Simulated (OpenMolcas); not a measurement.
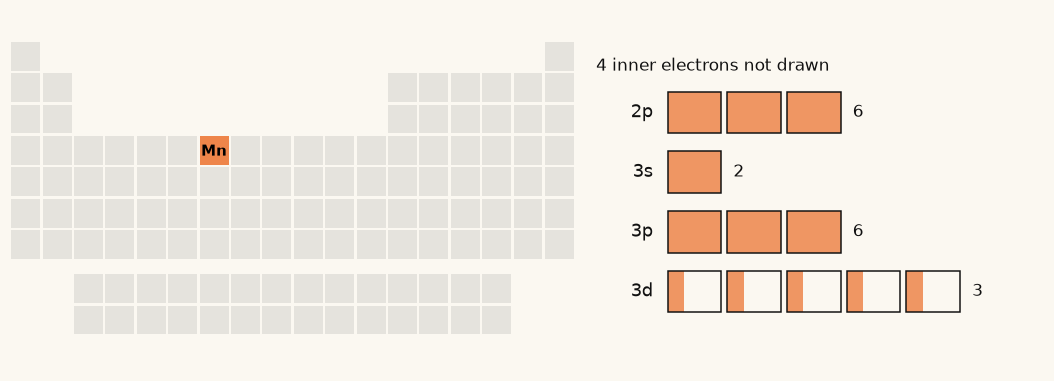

Left, the place of manganese in the periodic table; right, the outer shells of the leading configuration of the lowest level: a box for each of the 2l + 1 orbitals, shaded by the share of the shell that is filled, with the electron count at the right.

Multiconfigurational calculation for Mn⁴⁺

System: Mn⁴⁺, among 4 point charges of −1 e at 1.87 Å, tetrahedron (Td), whose field is part of the energies.
Method: state-averaged SS-CASPT2, IPEA shift 0.25, imaginary shift 0.1 hartree, closed shells 3s 3p correlated, active space 3 electrons in the shell 3d, basis ANO-RCC-VDZP, DKH2 scalar Hamiltonian, spin-orbit coupling by RASSI with atomic mean-field integrals (OpenMolcas).

### Input
```
&GATEWAY
Coord
1

Mn 0.0 0.0 0.0
Basis=ANO-RCC-VDZP
Group=NoSym
NoMove
AngMom=0.0 0.0 0.0
AMFI
XField
4 Angstrom 0
1.079645 1.079645 1.079645 -1.000000
1.079645 -1.079645 -1.079645 -1.000000
-1.079645 1.079645 -1.079645 -1.000000
-1.079645 -1.079645 1.079645 -1.000000
&SEWARD
&RASSCF
FileOrb=start.orb
Symmetry=1
Spin=4
nActEl=3 0 0
Inactive=9
Ras2=5
CIRoot=10 10 1
SDav=10
CIMx=300
Iter=120 100
PrWF=0.3
OrbListing=Nothing
MaxOrb=0
>>> COPY $Project.JobIph JOB001
&RASSCF
FileOrb=start.orb
Symmetry=1
Spin=2
nActEl=3 0 0
Inactive=9
Ras2=5
CIRoot=40 40 1
SDav=40
CIMx=300
Iter=120 100
PrWF=0.3
OrbListing=Nothing
MaxOrb=0
>>> COPY $Project.JobIph JOB002
&RASSI
NrOfJobIphs=2 10 40
1 2 3 4 5 6 7 8 9 10
1 2 3 4 5 6 7 8 9 10 11 12 13 14 15 16 17 18 19 20 21 22 23 24 25 26 27
28 29 30 31 32 33 34 35 36 37 38 39 40
IphNames
JOB001
JOB002
EJob
SpinOrbit
DIPRint=1.0
SOCoupling=1000.0
Subsets=2
Property=9
'ANGMOM' 1 'ANGMOM' 2 'ANGMOM' 3 'MLTPL  1' 1 'MLTPL  1' 2 'MLTPL  1' 3
'AMFI' 1 'AMFI' 2 'AMFI' 3
SOProperty=3
'ANGMOM' 1 'ANGMOM' 2 'ANGMOM' 3
>>> COPY JOB001 $Project.JobIph
&CASPT2
Multistate=10 1 2 3 4 5 6 7 8 9 10
NoMult
Frozen=5
IPEA=0.25
Imaginary=0.1
MaxIter=60
WThr=0.0 0.3 0.05
PrWF=0.5
NoMix
>>> COPY JOB002 $Project.JobIph
&CASPT2
Multistate=40 1 2 3 4 5 6 7 8 9 10 11 12 13 14 15 16 17 18 19 20 21 22
23 24 25 26 27 28 29 30 31 32 33 34 35 36 37 38 39 40
NoMult
Frozen=5
IPEA=0.25
Imaginary=0.1
MaxIter=60
WThr=0.0 0.3 0.05
PrWF=0.5
NoMix
```

The file start.orb holds starting orbitals from an earlier step. A driver script formed the levels outside the program, from RASSI's spin-orbit matrix and the CASPT2 energies (for multi-state variants, the effective Hamiltonian), averaged over the components of each term or state. The log and the time are those of the CASPT2 step.

Hardware: 1 thread of Arm Neoverse V2, 112 GiB of memory available, shared host.

Command:
```bash
OMP_NUM_THREADS=1 MOLCAS_MEM=1689 MOLCAS_PROJECT=a pymolcas a.inp > a.log  # once for each step of the input, in one work folder
```

### Output (extracts)
```
--- CASPT2 ---
Orbital specifications:
      -----------------------

      Symmetry species                           1
                                                 a
      Frozen orbitals                            5
      Inactive orbitals                          4
      Active orbitals                            5
      Secondary orbitals                        20
      Deleted orbitals                           0
      Number of basis functions                 34
Type of calculation                        SS-CASPT2
      Fock operator                              state-specific
      IPEA shift                                 0.25
      Real shift                                 0.00
      Imaginary shift                            0.10
      The input orbitals will be transformed to quasi-canonical
Reference energy:       -1158.0830432056
      E2 (Non-variational):      -0.2288631961
      Shift correction:          -0.0000536242
      E2 (Variational):          -0.2289168203
      Total energy:           -1158.3119600258
      Residual norm:              0.0000002088
      Reference weight:           0.96749
      Contributions to the CASPT2 correlation energy
      Active & Virtual Only:         -0.0117156123
      One Inactive Excited:          -0.1001394900
      Two Inactive Excited:          -0.1170080937
Reference energy:       -1158.0830432056
      E2 (Non-variational):      -0.2276027941
      Shift correction:          -0.0000523073
      E2 (Variational):          -0.2276551014
      Total energy:           -1158.3106983070
      Residual norm:              0.0000001684
      Reference weight:           0.96790
      Contributions to the CASPT2 correlation energy
      Active & Virtual Only:         -0.0114985759
      One Inactive Excited:          -0.0995643632
      Two Inactive Excited:          -0.1165398551
::    CASPT2 Root  1     Total energy:  -1158.31196003
::    CASPT2 Root  2     Total energy:  -1158.31069831
::    CASPT2 Root  3     Total energy:  -1158.31081497
::    CASPT2 Root  4     Total energy:  -1158.31018787
::    CASPT2 Root  5     Total energy:  -1158.30892275
::    CASPT2 Root  6     Total energy:  -1158.31088342
::    CASPT2 Root  7     Total energy:  -1158.30336163
::    CASPT2 Root  8     Total energy:  -1158.23269743
::    CASPT2 Root  9     Total energy:  -1158.23282026
::    CASPT2 Root 10     Total energy:  -1158.23283533
--- CASPT2 ---
Orbital specifications:
      -----------------------

      Symmetry species                           1
                                                 a
      Frozen orbitals                            5
      Inactive orbitals                          4
      Active orbitals                            5
      Secondary orbitals                        20
      Deleted orbitals                           0
      Number of basis functions                 34
Type of calculation                        SS-CASPT2
      Fock operator                              state-specific
      IPEA shift                                 0.25
      Real shift                                 0.00
      Imaginary shift                            0.10
      The input orbitals will be transformed to quasi-canonical
Reference energy:       -1157.9888506525
      E2 (Non-variational):      -0.2386023932
      Shift correction:          -0.0000622510
      E2 (Variational):          -0.2386646442
      Total energy:           -1158.2275152967
      Residual norm:              0.0000001334
      Reference weight:           0.96496
      Contributions to the CASPT2 correlation energy
      Active & Virtual Only:         -0.0137602098
      One Inactive Excited:          -0.1052990306
      Two Inactive Excited:          -0.1195431529
Reference energy:       -1157.9888506525
      E2 (Non-variational):      -0.2386254971
      Shift correction:          -0.0000622138
      E2 (Variational):          -0.2386877109
      Total energy:           -1158.2275383634
      Residual norm:              0.0000001301
      Reference weight:           0.96495
      Contributions to the CASPT2 correlation energy
      Active & Virtual Only:         -0.0137266824
      One Inactive Excited:          -0.1052942854
      Two Inactive Excited:          -0.1196045293
::    CASPT2 Root  1     Total energy:  -1158.22751530
::    CASPT2 Root  2     Total energy:  -1158.22753836
::    CASPT2 Root  3     Total energy:  -1158.22753356
::    CASPT2 Root  4     Total energy:  -1158.22683692
::    CASPT2 Root  5     Total energy:  -1158.22685457
::    CASPT2 Root  6     Total energy:  -1158.22635020
::    CASPT2 Root  7     Total energy:  -1158.22633086
::    CASPT2 Root  8     Total energy:  -1158.22638167
::    CASPT2 Root  9     Total energy:  -1158.22611445
::    CASPT2 Root 10     Total energy:  -1158.19982960
::    CASPT2 Root 11     Total energy:  -1158.19965325
::    CASPT2 Root 12     Total energy:  -1158.19963733
::    CASPT2 Root 13     Total energy:  -1158.19284252
::    CASPT2 Root 14     Total energy:  -1158.19283702
::    CASPT2 Root 15     Total energy:  -1158.19285951
::    CASPT2 Root 16     Total energy:  -1158.19274917
::    CASPT2 Root 17     Total energy:  -1158.19250960
::    CASPT2 Root 18     Total energy:  -1158.19225290
::    CASPT2 Root 19     Total energy:  -1158.19228122
::    CASPT2 Root 20     Total energy:  -1158.19231857
::    CASPT2 Root 21     Total energy:  -1158.19187154
::    CASPT2 Root 22     Total energy:  -1158.19185231
::    CASPT2 Root 23     Total energy:  -1158.19184361
::    CASPT2 Root 24     Total energy:  -1158.19657187
::    CASPT2 Root 25     Total energy:  -1158.19651302
::    CASPT2 Root 26     Total energy:  -1158.19568567
::    CASPT2 Root 27     Total energy:  -1158.19553554
::    CASPT2 Root 28     Total energy:  -1158.19562579
::    CASPT2 Root 29     Total energy:  -1158.11840290
::    CASPT2 Root 30     Total energy:  -1158.11838488
```

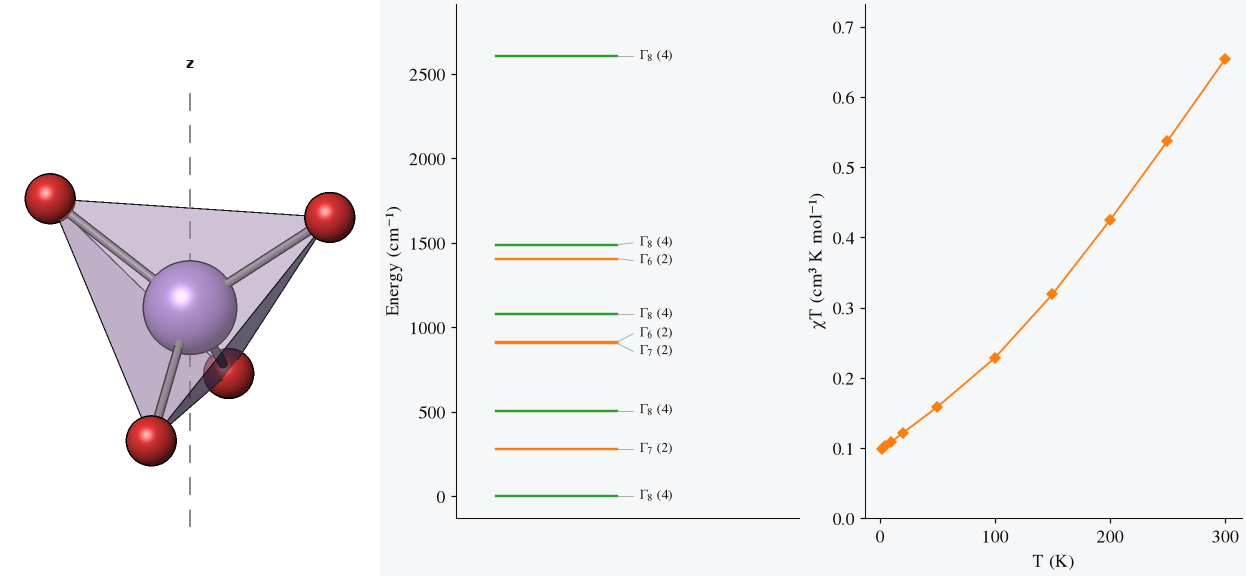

Mn⁴⁺ (3d³) among 4 point charges of −1 e at 1.87 Å, arranged as: tetrahedron (Td), with its levels and susceptibility. Labels give the representation in O, Td, D4 or D3 as the site allows (double group for half-integer spin) where it could be assigned and, in brackets, the degeneracy; spin-free states, where drawn, share the zero of the spin-orbit levels. Powder susceptibility by Van Vleck's formula. The ground level is Γ₈, 4-fold degenerate, 100 % from states of spin multiplicity 4. The next level lies at 278 cm⁻¹ (Γ₇). χT is 0.0986 cm³ K mol⁻¹ at 2 K and 0.653 at 300 K, an effective moment of 2.29 μB.

### Summary

| quantity | value |
| --- | --- |
| outcome | converged; degenerate states are split by up to 430 cm⁻¹ |
| energy of the lowest spin-free term | −1158.31116 hartree |
| energy of the lowest spin-orbit level | −1158.31447 hartree |
| CASPT2 correlation energy | −0.2281 hartree |
| largest spread among components of a term | 430.3 cm⁻¹ |
| lowest reference weight | 0.960 |
| wall time | 3.3 s |

### Remarks

The components of ⁴T2, which symmetry makes degenerate, are split by 430 cm⁻¹ in CASPT2, and those of 2 more by over 50 cm⁻¹. This is an artefact; the levels of such states rest on averages and are uncertain by about as much. To bear in mind: point charges lack covalency, field too small at true ligand charges.
